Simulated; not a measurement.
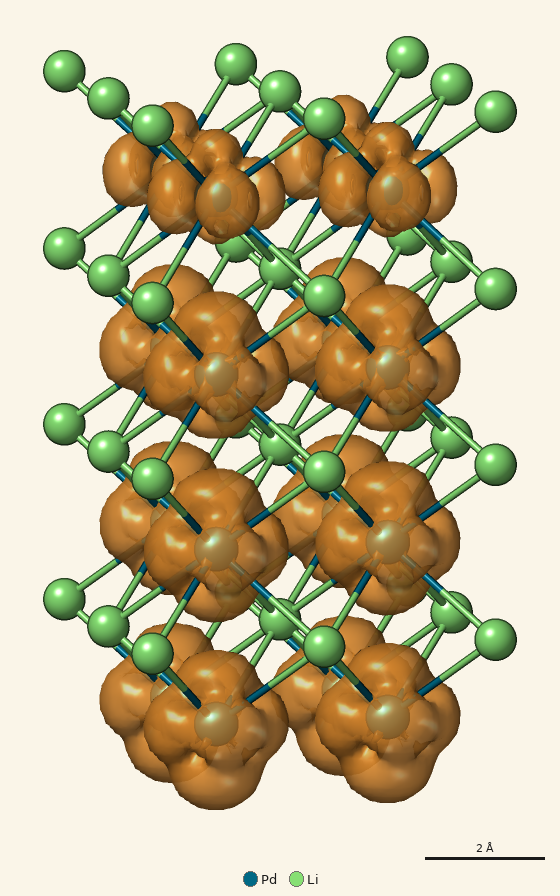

Density of all states between −0.25 and 0.00 eV (zero: the Fermi level) of LiPd(100) (Pm-3m bulk, 8 atomic planes (those closer than 0.6 Å count as one), 11 Å, Li-terminated): orange isosurface at 7.5 × 10⁻³ e/Å³, seen from the side.

The picture shows the smooth PAW orbitals' density alone, which lacks about 32 % of these states' charge, near the nuclei; the shares below count all of it.

Method: DFT PBE, scalar-relativistic, plane waves, PAW. Cutoff 420 eV, 20 × 20 k-points, Gaussian smearing 0.1 eV, dipole correction. The slab is a cut without reconstruction beyond its cell, at the source's lattice constants, with its lower half held fixed and the rest relaxed. No spin polarisation. The run couldn't confirm all of its levels under its output density. The run warns that the functional's potential is rough in the thin density of the vacuum, where the tip is; weak contrasts and barriers may feel it.

Question: Where in the slab do these states sit?

Answer: The window holds 0.96 states per cell. Shares by plane (space cut midway between planes), top to bottom: Li 8 %, Pd 12 %, Li 5 %, Pd 19 %, Li 5 %, Pd 22 %, Li 4 %, Pd 24 %; the outer planes' shares include the vacuum, and density in a gap between layers is shared out between the planes on either side.

Time and hardware: of two timed runs behind this (inputs of 8 atoms), the shorter needed 51 s of wall time and the longer 2.3 min, on one thread of Arm Neoverse V1. Of these: PBE relaxation, 51 s. Launch command: `dft run input.yaml --threads 1 --pin off --max-ram 2211MiB --backend cpu --events-out ev --progress --plain --runs-dir out`. The hosts were shared, so the times are rough. The program was a development build.
